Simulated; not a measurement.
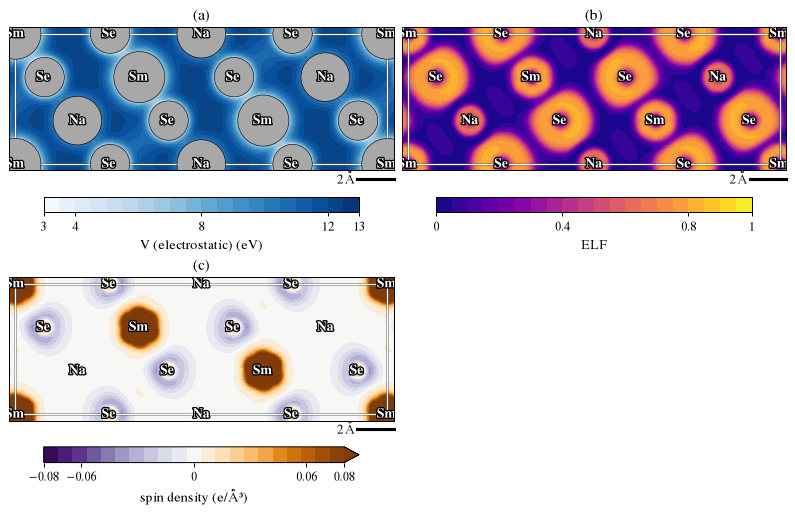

Figure. NaSmSe$_{2}$. (a) electrostatic potential (local pseudopotential plus Hartree) felt by an electron; (b) ELF; (c) magnetisation density (up minus down) on the (110) plane of the conventional cell. Grey discs cover the atomic cores in the potential map.

Space group R-3m; a structure from a database of computed crystals, not necessarily the ambient phase; computed pressure about 4 GPa in this cell; the SCF solution may not be the lowest one; no Hubbard U on the f states and no spin–orbit coupling; the program warned that a lower state may break the symmetry and an open shell was started evenly filled; spin-polarised.

Computed with Kohn-Sham DFT of a periodic cell, PBE, built-in PAW.

The density is the valence pseudo-density of a PAW calculation; it isn't the true density close to the nuclei.

Q: What do the fields say about this system?

A: The plane passes through Sm, Se and Na nuclei.
Sm–Se (2.87 Å): the ELF is about 0.30 at the midpoint; no localised pair shows between them.
Na–Se (2.98 Å): the ELF is about 0.55 at the midpoint.
The features right at Sm and Na lie inside the PAW spheres, where the map follows smoothed inner orbitals and isn't to be read closely.
The spin density sits on Sm: +5.3 μB (×3) in one cell of 12 atoms, with smaller moments on Se (up to −0.15 μB): parallel moments, as they must be, since the calculation's own cell holds one magnetic site. The cell of the calculation (4 atoms) carries 5.0 μB of net spin moment.
Outside the cores the potential energy rises away from the atoms and is highest about 2.2 Å from the nearest atoms; its zero is arbitrary.

The PBE single point behind this (4 atoms in its input) took 2 min on 2 threads of Intel Xeon at 2.7 GHz, with a peak memory of 0.74 GiB. Command: `dft run input.yaml --threads 2 --pin off --max-ram 5120MiB --backend cpu --events-out ev --progress --plain --runs-dir out`. The host was shared, and the program was a development build.
